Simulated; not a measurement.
# Magnetic order in a calculation of GdCd₂

GdCd₂ in the hexagonal space group P6/mmm. Collinear spins, PBE+U. Arrows show the moments; their direction in space is only a way to draw them. Other atoms are drawn small. Thin lines mark a cell that repeats in the calculation.

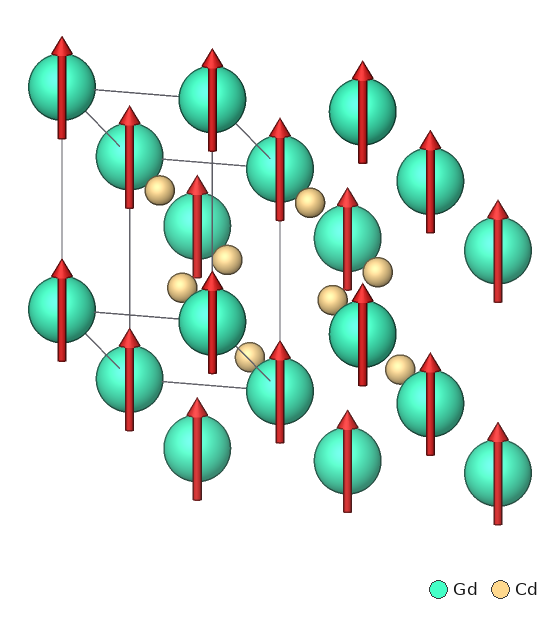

The Gd atoms carry 7.34 μB each, as the program attributes them to the atoms. The cell that ran holds one such atom, so the moments of all Gd atoms are parallel by construction. One run doesn't tell whether another order has a lower energy.

Run time: 55 s on 4 threads of Arm Neoverse V2, shared host (SCF and magnetic anisotropy, from a saved state, PBE+U, spin-polarised, GdCd2, 3 atoms, k-mesh 9×9×11, cutoff 420 eV). The earlier runs whose files it reads are not counted.
